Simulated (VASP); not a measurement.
**Molecular dynamics, with input and output: H (part 1 of 7)**

- system: H (P4/mmm, 27 atoms in the cell)
- method: Kohn-Sham DFT of a periodic cell, PBEsol, VASP PAW PBE potentials, soft, no spin polarisation (VASP 6.6.1)

The structure derives from a Materials Project entry.

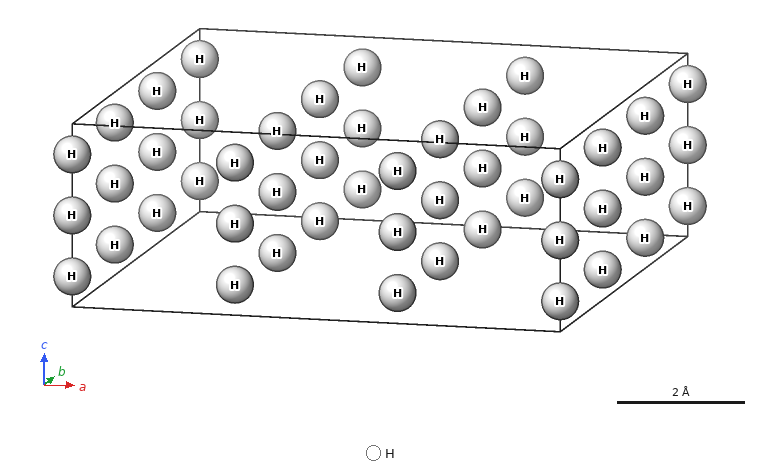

The structure as given in the input (ball-and-stick view of the cell of the calculation, seen slightly off an axis).

## INCAR
```
ALGO = Fast ; ANDERSEN_PROB = 0.0
EDIFF = 1E-5 ; ENCUT = 300
GGA = PS ; IBRION = 0
ISIF = 2 ; ISMEAR = -5
ISYM = 0 ; LASPH = T
LCHARG = F ; LREAL = Auto
LWAVE = F ; MDALGO = 1
NELM = 60 ; NELMIN = 4
NSW = 30 ; POTIM = 0.5
PREC = Normal ; RANDOM_SEED = 244688 0 0
SIGMA = 0.1 ; TEBEG = 700
TEEND = 700
```

## KPOINTS
```
k-points
0
Gamma
  2 2 4
```

## POSCAR
```
H
7.9489
    1.000002040119      0.000000000000      0.000000000000
    0.000000000000      1.000002040119      0.000000000000
    0.000000000000      0.000000000000      0.370048529985
H
27
Direct
    0.0000000000      0.0000000000      0.1666666667
    0.0000000000      0.0000000000      0.5000000000
    0.0000000000      0.0000000000      0.8333333333
    0.0000000000      0.3333333333      0.1666666667
    0.0000000000      0.3333333333      0.5000000000
    0.0000000000      0.3333333333      0.8333333333
    0.0000000000      0.6666666667      0.1666666667
    0.0000000000      0.6666666667      0.5000000000
    0.0000000000      0.6666666667      0.8333333333
    0.3333333333      0.0000000000      0.1666666667
    0.3333333333      0.0000000000      0.5000000000
    0.3333333333      0.0000000000      0.8333333333
    0.3333333333      0.3333333333      0.1666666667
    0.3333333333      0.3333333333      0.5000000000
    0.3333333333      0.3333333333      0.8333333333
    0.3333333333      0.6666666667      0.1666666667
    0.3333333333      0.6666666667      0.5000000000
    0.3333333333      0.6666666667      0.8333333333
    0.6666666667      0.0000000000      0.1666666667
    0.6666666667      0.0000000000      0.5000000000
    0.6666666667      0.0000000000      0.8333333333
    0.6666666667      0.3333333333      0.1666666667
    0.6666666667      0.3333333333      0.5000000000
    0.6666666667      0.3333333333      0.8333333333
    0.6666666667      0.6666666667      0.1666666667
    0.6666666667      0.6666666667      0.5000000000
    0.6666666667      0.6666666667      0.8333333333
```

Hardware: 1 thread of Intel Xeon @ 2.90GHz (Ice Lake), 360 GiB of memory available, shared host.

Launch command:
```bash
cat potpaw_PBE.64/H_s/POTCAR > POTCAR
mpirun -np 1 vasp_std > vasp.out
```

## OSZICAR
```
N       E                     dE             d eps       ncg     rms          rms(c)
DAV:   1    -0.145861549949E+02   -0.14586E+02   -0.72261E+03   648   0.504E+02
DAV:   2    -0.789238667328E+02   -0.64338E+02   -0.56586E+02   779   0.109E+02
DAV:   3    -0.814971023355E+02   -0.25732E+01   -0.25620E+01   805   0.210E+01
DAV:   4    -0.815049477053E+02   -0.78454E-02   -0.78690E-02   814   0.130E+00
DAV:   5    -0.815049783502E+02   -0.30645E-04   -0.30768E-04   824   0.942E-02    0.913E+00
RMM:   6    -0.797251152288E+02    0.17799E+01   -0.48176E-01   648   0.274E+00    0.535E+00
RMM:   7    -0.789789028528E+02    0.74621E+00   -0.10683E+00   655   0.464E+00    0.727E-01
RMM:   8    -0.789853710913E+02   -0.64682E-02   -0.41438E-02   648   0.116E+00    0.505E-01
RMM:   9    -0.790045739327E+02   -0.19203E-01   -0.93774E-03   653   0.510E-01    0.358E-01
RMM:  10    -0.790116544250E+02   -0.70805E-02   -0.46340E-03   655   0.377E-01    0.275E-01
RMM:  11    -0.790114731540E+02    0.18127E-03   -0.12389E-03   648   0.192E-01    0.177E-01
RMM:  12    -0.790113847057E+02    0.88448E-04   -0.71598E-05   663   0.506E-02    0.214E-01
RMM:  13    -0.790113893005E+02   -0.45948E-05   -0.93262E-06   478   0.181E-02
      1 T=   700. E= -.76659124E+02 F= -.79011389E+02 E0= -.79011389E+02  EK= 0.23523E+01 SP= 0.00E+00 SK= 0.00E+00
       N       E                     dE             d eps       ncg     rms          rms(c)
DAV:   1    -0.789543972082E+02    0.56987E-01   -0.24389E+00   758   0.817E+00    0.316E-01
RMM:   2    -0.789611180846E+02   -0.67209E-02   -0.68323E-02   658   0.133E+00    0.301E-01
RMM:   3    -0.789613769146E+02   -0.25883E-03   -0.51505E-03   682   0.395E-01    0.213E-01
RMM:   4    -0.789613644550E+02    0.12460E-04   -0.75032E-04   670   0.132E-01    0.152E-01
RMM:   5    -0.789612213772E+02    0.14308E-03   -0.36779E-04   669   0.798E-02    0.115E-01
RMM:   6    -0.789613653883E+02   -0.14401E-03   -0.11326E-04   670   0.445E-02    0.101E-01
RMM:   7    -0.789613166270E+02    0.48761E-04   -0.33188E-05   629   0.239E-02    0.411E-02
RMM:   8    -0.789612849899E+02    0.31637E-04   -0.35520E-06   495   0.102E-02    0.249E-02
RMM:   9    -0.789612672394E+02    0.17750E-04   -0.23366E-06   472   0.673E-03    0.138E-02
RMM:  10    -0.789612634261E+02    0.38134E-05   -0.14275E-06   456   0.577E-03
      2 T=   687. E= -.76652741E+02 F= -.78961263E+02 E0= -.78961263E+02  EK= 0.23085E+01 SP= 0.00E+00 SK= 0.00E+00
       N       E                     dE             d eps       ncg     rms          rms(c)
DAV:   1    -0.788436173320E+02    0.11765E+00   -0.32127E-02   920   0.187E+00    0.141E-01
RMM:   2    -0.788455128102E+02   -0.18955E-02   -0.17070E-02   659   0.658E-01    0.175E-01
RMM:   3    -0.788450443095E+02    0.46850E-03   -0.14682E-03   673   0.187E-01    0.681E-02
RMM:   4    -0.788450427782E+02    0.15313E-05   -0.21336E-04   680   0.686E-02    0.565E-02
RMM:   5    -0.788450730138E+02   -0.30236E-04   -0.11967E-04   652   0.467E-02    0.498E-02
RMM:   6    -0.788450481294E+02    0.24884E-04   -0.34242E-05   604   0.252E-02    0.383E-02
RMM:   7    -0.788450140411E+02    0.34088E-04   -0.14059E-05   495   0.153E-02    0.229E-02
RMM:   8    -0.788450335116E+02   -0.19471E-04   -0.35025E-06   447   0.823E-03    0.109E-02
RMM:   9    -0.788450394939E+02   -0.59823E-05   -0.61109E-07   394   0.397E-03
      3 T=   653. E= -.76651841E+02 F= -.78845039E+02 E0= -.78845039E+02  EK= 0.21932E+01 SP= 0.00E+00 SK= 0.00E+00
       N       E                     dE             d eps       ncg     rms          rms(c)
DAV:   1    -0.786862857776E+02    0.15875E+00   -0.57988E-02   900   0.160E+00    0.218E-01
RMM:   2    -0.786865445930E+02   -0.25882E-03   -0.11239E-02   672   0.537E-01    0.140E-01
RMM:   3    -0.786862666704E+02    0.27792E-03   -0.13008E-03   681   0.174E-01    0.944E-02
RMM:   4    -0.786861686009E+02    0.98069E-04   -0.57888E-04   660   0.105E-01    0.397E-02
RMM:   5    -0.786862001194E+02   -0.31519E-04   -0.13657E-04   680   0.538E-02    0.217E-02
RMM:   6    -0.786862002460E+02   -0.12660E-06   -0.22824E-05   538   0.226E-02
      4 T=   605. E= -.76651777E+02 F= -.78686200E+02 E0= -.78686200E+02  EK= 0.20344E+01 SP= 0.00E+00 SK= 0.00E+00
       N       E                     dE             d eps       ncg     rms          rms(c)
DAV:   1    -0.785118354361E+02    0.17436E+00   -0.38812E-02   986   0.138E+00    0.343E-02
RMM:   2    -0.785125326520E+02   -0.69722E-03   -0.68275E-03   665   0.396E-01    0.282E-02
RMM:   3    -0.785126134214E+02   -0.80769E-04   -0.56501E-04   681   0.117E-01    0.230E-02
RMM:   4    -0.785126281594E+02   -0.14738E-04   -0.66544E-05   584   0.402E-02    0.171E-02
RMM:   5    -0.785126224041E+02    0.57553E-05   -0.21269E-05   520   0.237E-02
      5 T=   554. E= -.76652164E+02 F= -.78512622E+02 E0= -.78512622E+02  EK= 0.18605E+01 SP= 0.00E+00 SK= 0.00E+00
       N       E                     dE             d eps       ncg     rms          rms(c)
DAV:   1    -0.783517120937E+02    0.16092E+00   -0.20079E-02   917   0.111E+00    0.413E-02
RMM:   2    -0.783520823224E+02   -0.37023E-03   -0.34526E-03   655   0.288E-01    0.216E-02
RMM:   3    -0.783521377988E+02   -0.55476E-04   -0.25635E-04   681   0.884E-02    0.162E-02
RMM:   4    -0.783521618597E+02   -0.24061E-04   -0.36738E-05   576   0.318E-02    0.828E-03
RMM:   5    -0.783521835819E+02   -0.21722E-04   -0.88697E-06   504   0.149E-02    0.575E-03
RMM:   6    -0.783521915475E+02   -0.79656E-05   -0.24436E-06   463   0.784E-03
      6 T=   506. E= -.76653029E+02 F= -.78352192E+02 E0= -.78352192E+02  EK= 0.16992E+01 SP= 0.00E+00 SK= 0.00E+00
       N       E                     dE             d eps       ncg     rms          rms(c)
DAV:   1    -0.782262564801E+02    0.12593E+00   -0.17795E-02   944   0.929E-01    0.170E-02
RMM:   2    -0.782264180075E+02   -0.16153E-03   -0.18426E-03   658   0.207E-01    0.150E-02
RMM:   3    -0.782264392659E+02   -0.21258E-04   -0.10250E-04   673   0.624E-02    0.112E-02
RMM:   4    -0.782264441723E+02   -0.49063E-05   -0.16845E-05   541   0.224E-02
      7 T=   468. E= -.76654564E+02 F= -.78226444E+02 E0= -.78226444E+02  EK= 0.15719E+01 SP= 0.00E+00 SK= 0.00E+00
       N       E                     dE             d eps       ncg     rms          rms(c)
DAV:   1    -0.781450670789E+02    0.81372E-01   -0.17117E-02   912   0.882E-01    0.137E-02
RMM:   2    -0.781452314773E+02   -0.16440E-03   -0.18297E-03   651   0.193E-01    0.120E-02
RMM:   3    -0.781452497348E+02   -0.18258E-04   -0.11696E-04   662   0.599E-02    0.802E-03
RMM:   4    -0.781452535310E+02   -0.37962E-05   -0.17579E-05   525   0.218E-02
      8 T=   443. E= -.76656820E+02 F= -.78145254E+02 E0= -.78145254E+02  EK= 0.14884E+01 SP= 0.00E+00 SK= 0.00E+00
       N       E                     dE             d eps       ncg     rms          rms(c)
DAV:   1    -0.781052833606E+02    0.39966E-01   -0.15843E-02   960   0.915E-01    0.127E-02
RMM:   2    -0.781054500321E+02   -0.16667E-03   -0.17985E-03   649   0.191E-01    0.899E-03
RMM:   3    -0.781054722102E+02   -0.22178E-04   -0.12122E-04   659   0.587E-02    0.727E-03
RMM:   4    -0.781054754349E+02   -0.32246E-05   -0.15491E-05   492   0.201E-02
      9 T=   430. E= -.76659637E+02 F= -.78105475E+02 E0= -.78105475E+02  EK= 0.14458E+01 SP= 0.00E+00 SK= 0.00E+00
       N       E                     dE             d eps       ncg     rms          rms(c)
DAV:   1    -0.780940969040E+02    0.11375E-01   -0.14264E-02  1024   0.102E+00    0.153E-02
RMM:   2    -0.780942421107E+02   -0.14521E-03   -0.16960E-03   648   0.199E-01    0.838E-03
RMM:   3    -0.780942656824E+02   -0.23572E-04   -0.12278E-04   646   0.587E-02    0.674E-03
RMM:   4    -0.780942711899E+02   -0.55075E-05   -0.14752E-05   485   0.199E-02
     10 T=   426. E= -.76662762E+02 F= -.78094271E+02 E0= -.78094271E+02  EK= 0.14315E+01 SP= 0.00E+00 SK= 0.00E+00
       N       E                     dE             d eps       ncg     rms          rms(c)
DAV:   1    -0.780943982116E+02   -0.13253E-03   -0.12521E-02  1013   0.115E+00    0.188E-02
RMM:   2    -0.780945862188E+02   -0.18801E-03   -0.19772E-03   648   0.220E-01    0.117E-02
RMM:   3    -0.780946142466E+02   -0.28028E-04   -0.14674E-04   650   0.646E-02    0.866E-03
RMM:   4    -0.780946207191E+02   -0.64725E-05   -0.17281E-05   490   0.221E-02
     11 T=   425. E= -.76665993E+02 F= -.78094621E+02 E0= -.78094621E+02  EK= 0.14286E+01 SP= 0.00E+00 SK= 0.00E+00
       N       E                     dE             d eps       ncg     rms          rms(c)
DAV:   1    -0.780896777065E+02    0.49365E-02   -0.91959E-03  1040   0.129E+00    0.218E-02
RMM:   2    -0.780898232519E+02   -0.14555E-03   -0.25032E-03   648   0.242E-01    0.123E-02
RMM:   3    -0.780898650990E+02   -0.41847E-04   -0.20317E-04   659   0.713E-02    0.873E-03
RMM:   4    -0.780898686428E+02   -0.35438E-05   -0.25971E-05   499   0.250E-02
     12 T=   423. E= -.76669127E+02 F= -.78089869E+02 E0= -.78089869E+02  EK= 0.14207E+01 SP= 0.00E+00 SK= 0.00E+00
       N       E                     dE             d eps       ncg     rms          rms(c)
DAV:   1    -0.780661773981E+02    0.23688E-01   -0.23917E-03  1080   0.140E+00    0.266E-02
RMM:   2    -0.780664689403E+02   -0.29154E-03   -0.26312E-03   648   0.247E-01    0.158E-02
RMM:   3    -0.780665315571E+02   -0.62617E-04   -0.21533E-04   655   0.723E-02    0.100E-02
RMM:   4    -0.780665509783E+02   -0.19421E-04   -0.29887E-05   508   0.264E-02    0.447E-03
RMM:   5    -0.780665648469E+02   -0.13869E-04   -0.60010E-06   426   0.104E-02    0.188E-03
RMM:   6    -0.780665686082E+02   -0.37613E-05   -0.10143E-06   291   0.395E-03
     13 T=   415. E= -.76672217E+02 F= -.78066569E+02 E0= -.78066569E+02  EK= 0.13944E+01 SP= 0.00E+00 SK= 0.00E+00
       N       E                     dE             d eps       ncg     rms          rms(c)
DAV:   1    -0.780146215778E+02    0.51943E-01    0.10728E-02  1032   0.149E+00    0.438E-02
RMM:   2    -0.780144455905E+02    0.17599E-03   -0.26093E-03   649   0.238E-01    0.217E-02
RMM:   3    -0.780144781187E+02   -0.32528E-04   -0.24521E-04   671   0.729E-02    0.104E-02
RMM:   4    -0.780144936628E+02   -0.15544E-04   -0.42724E-05   559   0.295E-02    0.370E-03
RMM:   5    -0.780144943857E+02   -0.72294E-06   -0.77669E-06   430   0.115E-02
     14 T=   399. E= -.76674197E+02 F= -.78014494E+02 E0= -.78014494E+02  EK= 0.13403E+01 SP= 0.00E+00 SK= 0.00E+00
       N       E                     dE             d eps       ncg     rms          rms(c)
DAV:   1    -0.779318463007E+02    0.82647E-01    0.83986E-03  1061   0.154E+00    0.880E-02
RMM:   2    -0.779318494296E+02   -0.31289E-05   -0.28835E-03   649   0.242E-01    0.314E-02
RMM:   3    -0.779318126300E+02    0.36800E-04   -0.30528E-04   676   0.790E-02    0.157E-02
RMM:   4    -0.779318332785E+02   -0.20648E-04   -0.64052E-05   639   0.342E-02    0.538E-03
RMM:   5    -0.779318296817E+02    0.35967E-05   -0.11210E-05   453   0.142E-02
     15 T=   374. E= -.76675438E+02 F= -.77931830E+02 E0= -.77931830E+02  EK= 0.12564E+01 SP= 0.00E+00 SK= 0.00E+00
       N       E                     dE             d eps       ncg     rms          rms(c)
DAV:   1    -0.778262940060E+02    0.10554E+00    0.72267E-03  1013   0.150E+00    0.106E-01
RMM:   2    -0.778256724169E+02    0.62159E-03   -0.28192E-03   648   0.226E-01    0.336E-02
RMM:   3    -0.778256889679E+02   -0.16551E-04   -0.29640E-04   672   0.794E-02    0.164E-02
RMM:   4    -0.778256882404E+02    0.72747E-06   -0.54625E-05   613   0.322E-02
     16 T=   342. E= -.76676421E+02 F= -.77825688E+02 E0= -.77825688E+02  EK= 0.11493E+01 SP= 0.00E+00 SK= 0.00E+00
       N       E                     dE             d eps       ncg     rms          rms(c)
DAV:   1    -0.777097794407E+02    0.11591E+00   -0.47625E-03  1053   0.139E+00    0.662E-02
RMM:   2    -0.777100338727E+02   -0.25443E-03   -0.29221E-03   648   0.250E-01    0.307E-02
RMM:   3    -0.777100188369E+02    0.15036E-04   -0.28161E-04   672   0.770E-02    0.166E-02
RMM:   4    -0.777100291818E+02   -0.10345E-04   -0.55856E-05   605   0.330E-02    0.455E-03
RMM:   5    -0.777100264485E+02    0.27333E-05   -0.10392E-05   458   0.136E-02
     17 T=   307. E= -.76678175E+02 F= -.77710026E+02 E0= -.77710026E+02  EK= 0.10319E+01 SP= 0.00E+00 SK= 0.00E+00
       N       E                     dE             d eps       ncg     rms          rms(c)
DAV:   1    -0.775991036816E+02    0.11093E+00   -0.97436E-03  1026   0.125E+00    0.437E-02
RMM:   2    -0.775993191144E+02   -0.21543E-03   -0.35123E-03   649   0.277E-01    0.196E-02
RMM:   3    -0.775993743856E+02   -0.55271E-04   -0.36097E-04   674   0.844E-02    0.124E-02
RMM:   4    -0.775993777593E+02   -0.33738E-05   -0.46724E-05   520   0.303E-02
     18 T=   274. E= -.76679621E+02 F= -.77599378E+02 E0= -.77599378E+02  EK= 0.91976E+00 SP= 0.00E+00 SK= 0.00E+00
       N       E                     dE             d eps       ncg     rms          rms(c)
DAV:   1    -0.775098262361E+02    0.89548E-01   -0.10520E-02  1010   0.111E+00    0.324E-02
RMM:   2    -0.775101532887E+02   -0.32705E-03   -0.27267E-03   648   0.260E-01    0.157E-02
RMM:   3    -0.775101828633E+02   -0.29575E-04   -0.24359E-04   662   0.724E-02    0.103E-02
RMM:   4    -0.775101850715E+02   -0.22082E-05   -0.31224E-05   495   0.254E-02
     19 T=   247. E= -.76680796E+02 F= -.77510185E+02 E0= -.77510185E+02  EK= 0.82939E+00 SP= 0.00E+00 SK= 0.00E+00
       N       E                     dE             d eps       ncg     rms          rms(c)
DAV:   1    -0.774577344558E+02    0.52448E-01   -0.10918E-02   921   0.952E-01    0.230E-02
RMM:   2    -0.774578735370E+02   -0.13908E-03   -0.19306E-03   648   0.213E-01    0.108E-02
RMM:   3    -0.774578929111E+02   -0.19374E-04   -0.19055E-04   657   0.643E-02    0.744E-03
RMM:   4    -0.774578943870E+02   -0.14759E-05   -0.24586E-05   472   0.227E-02
     20 T=   231. E= -.76681752E+02 F= -.77457894E+02 E0= -.77457894E+02  EK= 0.77614E+00 SP= 0.00E+00 SK= 0.00E+00
       N       E                     dE             d eps       ncg     rms          rms(c)
DAV:   1    -0.774536869875E+02    0.42059E-02   -0.80851E-03   946   0.845E-01    0.163E-02
RMM:   2    -0.774538188991E+02   -0.13191E-03   -0.14552E-03   649   0.175E-01    0.806E-03
RMM:   3    -0.774538308548E+02   -0.11956E-04   -0.13328E-04   610   0.529E-02    0.579E-03
RMM:   4    -0.774538321524E+02   -0.12975E-05   -0.17751E-05   459   0.189E-02
     21 T=   229. E= -.76682614E+02 F= -.77453832E+02 E0= -.77453832E+02  EK= 0.77122E+00 SP= 0.00E+00 SK= 0.00E+00
       N       E                     dE             d eps       ncg     rms          rms(c)
DAV:   1    -0.775021430481E+02   -0.48312E-01   -0.75846E-03   973   0.812E-01    0.123E-02
RMM:   2    -0.775022668017E+02   -0.12375E-03   -0.12435E-03   648   0.155E-01    0.731E-03
RMM:   3    -0.775022798892E+02   -0.13088E-04   -0.11930E-04   572   0.487E-02    0.591E-03
RMM:   4    -0.775022816241E+02   -0.17349E-05   -0.16310E-05   461   0.175E-02
     22 T=   244. E= -.76683427E+02 F= -.77502282E+02 E0= -.77502282E+02  EK= 0.81885E+00 SP= 0.00E+00 SK= 0.00E+00
       N       E                     dE             d eps       ncg     rms          rms(c)
DAV:   1    -0.775996532555E+02   -0.97373E-01   -0.65336E-03   946   0.864E-01    0.161E-02
RMM:   2    -0.775997751625E+02   -0.12191E-03   -0.11048E-03   648   0.156E-01    0.968E-03
RMM:   3    -0.775997960412E+02   -0.20879E-04   -0.10546E-04   581   0.465E-02    0.645E-03
RMM:   4    -0.775998049443E+02   -0.89030E-05   -0.14904E-05   457   0.174E-02
     23 T=   272. E= -.76684158E+02 F= -.77599805E+02 E0= -.77599805E+02  EK= 0.91565E+00 SP= 0.00E+00 SK= 0.00E+00
       N       E                     dE             d eps       ncg     rms          rms(c)
DAV:   1    -0.777365711274E+02   -0.13678E+00   -0.35391E-03   979   0.973E-01    0.338E-02
```

The PBEsol dynamics run behind this (27 atoms in its input) took 10 min (wall time) on one MPI rank of Intel Xeon Platinum 8375C (Ice Lake). The machine was shared with other jobs, which can slow a run.
